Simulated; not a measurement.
# Run report: CH$_{6}$N$_{2}$, single-point calculation

System: CH$_{6}$N$_{2}$.
Method: RKS CAM-B3LYP-D4/def2-TZVPP.

The geometry comes from this level: PBE0-D4/def2-TZVP.

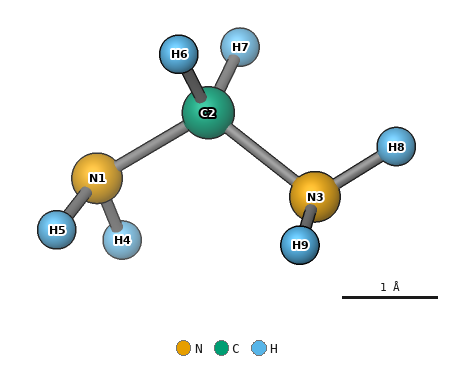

*The structure (ball-and-stick view, seen at a tilt; atoms are numbered from 1 in the order of the input).*

Bond lengths as drawn: C–H 1.09 to 1.10 Å, C–N 1.44 to 1.46 Å and H–N 1.01 Å.

Input file:
```yaml
crystal:
  periodic: [false, false, false]
  atoms:
    - {symbol: N, position_ang: [-0.694151, 0.647090, -0.938122]}
    - {symbol: C, position_ang: [0.450392, 0.161483, -0.212026]}
    - {symbol: N, position_ang: [0.127022, -0.867808, 0.769902]}
    - {symbol: H, position_ang: [-1.240224, -0.139090, -1.271556]}
    - {symbol: H, position_ang: [-1.297122, 1.195312, -0.337289]}
    - {symbol: H, position_ang: [0.955841, 1.037452, 0.218311]}
    - {symbol: H, position_ang: [1.147825, -0.287482, -0.925413]}
    - {symbol: H, position_ang: [0.966534, -1.330393, 1.098885]}
    - {symbol: H, position_ang: [-0.327619, -0.462866, 1.580209]}
basis:
  gaussian: {orbitals: def2-TZVPP}
hamiltonian: {xc: {name: CAM-B3LYP}, dispersion: d4}
output: {orbitals: {seedname: orbitals}}
```

Command:
```bash
dft run in.yaml --threads 2 --pin off --events-out ev --progress --plain --max-ram 4352MiB
```

Output:
```
Functional definition: CAM-B3LYP
  name "CAM-B3LYP"
  cite "Yanai, Tew & Handy, Chem. Phys. Lett. 393, 51 (2004) doi:10.1016/j.cplett.2004.06.011"
  cite "Iikura, Tsuneda, Yanai & Hirao, J. Chem. Phys. 115, 3540 (2001) doi:10.1063/1.1383587"
  cite "Becke, Phys. Rev. A 38, 3098 (1988) doi:10.1103/PhysRevA.38.3098"
  cite "Lee, Yang & Parr, Phys. Rev. B 37, 785 (1988) doi:10.1103/PhysRevB.37.785"
  cite "Vosko, Wilk & Nusair, Can. J. Phys. 58, 1200 (1980) doi:10.1139/p80-159"
  parameter alpha = 0.19
  parameter beta = 0.46
  parameter omega = 0.33/bohr
  parameter ac = 0.81
  # Exact exchange under (alpha + beta erf(omega r))/r, Becke's under what is left of 1/r.
  exchange = (1 - alpha - beta)*b88_x + beta*b88_x_sr(omega) + alpha*exact_x + beta*exact_x_lr(omega)
  correlation = (1 - ac)*vwn5_c + ac*lyp_c
844 factors; their error is unknown
243 factors; integrals over basis functions are off by at most 1.1e-5 eV
mean field evaluation 1: about -4107.0012 eV, gradient 6.3e1 eV
mean field evaluation 2: about -4105.3462 eV, gradient 6.8e1 eV
mean field evaluation 4: about -4114.4694 eV, gradient 8.7e-1 eV
mean field evaluation 8: about -4114.4633 eV, gradient 4.8e-2 eV
mean field -4114.46332508 eV, -151.2037383132 hartree, gradient 5.5e-5 eV, S^2 0.000000; 0 other end points of the search recorded, 0 dependent functions left out
reference -4114.46342919 eV, -151.2037421393 hartree; 13, 13 occupied and 164, 164 virtual orbitals, 844 factors
Total energy: -4114.54594523 eV, -151.2067745479 hartree
```

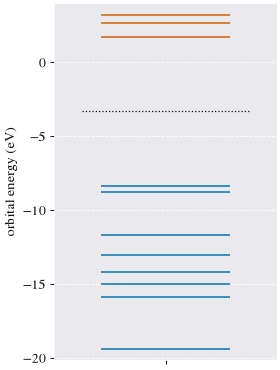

*Orbital energies near the frontier; the dotted line parts filled from empty levels, and levels within 0.02 eV of each other stand side by side.*

Highest filled −8.36 eV, lowest empty 1.70 eV, 10.06 eV apart.

Key numbers:

```tsv
quantity	value
outcome	converged
total energy	−4114.5459 eV
mean-field energy	−4114.4634 eV
dispersion energy	−0.0825 eV
SCF solution under orbital rotations	stable
HOMO	−8.36 eV
LUMO	1.70 eV
hardware	2 threads of Arm Neoverse V1, 23 GiB of memory available, shared host
wall time	2.2 s (CPU time 4.1 s)
peak memory	0.34 GiB
```
